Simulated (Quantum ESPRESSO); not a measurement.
# Cs: phonon dispersion

Cs (space group Im3̄m, No. 229), a = 5.765 Å. Frequencies computed with LDA in Quantum ESPRESSO from force constants that density-functional perturbation theory gave on 4 × 4 × 4 wavevectors, at the computed lattice constants. The density of states is smoothed a little.

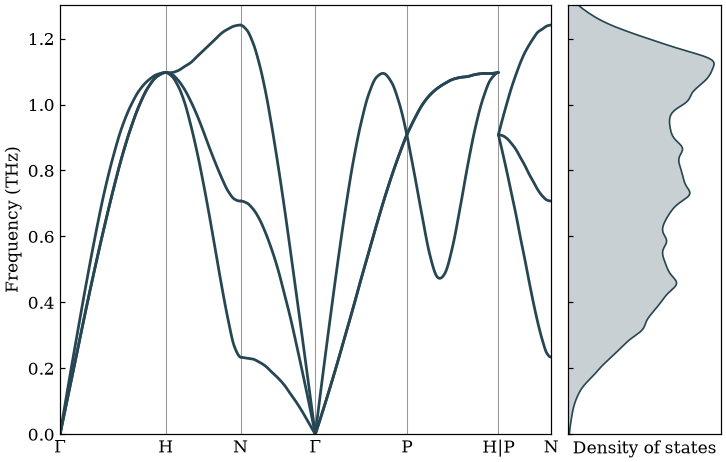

Half of the modes lie below 0.78 THz. The slopes of the acoustic branches next to Γ give speeds of sound towards H of 0.9 km/s for the two transverse waves and 1.1 km/s for the longitudinal one. Along Γ–P, for example, the two lowest branches coincide: they are the transverse acoustic pair, which reaches 0.91 THz at P. With these modes the heat capacity at 300 K is 100 % of the Dulong–Petit value.

Measured cost of this study's runs, whether or not they are used above (LDA, Cs, 1 atom, k-mesh 8×8×8, cutoff 53 Ry), on shared hosts:

| program | run | q-mesh | hardware | wall time |
| --- | --- | --- | --- | --- |
| Quantum ESPRESSO's pw.x | SCF | – | 4 MPI ranks of Intel Xeon at 2.50GHz (Skylake/Cascade Lake) | 16 s |
| Quantum ESPRESSO's ph.x | phonons by linear response | 4×4×4 | 4 MPI ranks of Intel Xeon at 2.50GHz (Skylake/Cascade Lake) | 47 min |
| Quantum ESPRESSO's matdyn.x | phonon dispersion | 4×4×4 | 1 thread of Intel Xeon at 2.50GHz (Skylake/Cascade Lake) | 0.71 s |

Each time is that of one step. Some steps read the files of earlier runs, which need not all be listed here.

[This study's Quantum ESPRESSO runs used version 7.5.]
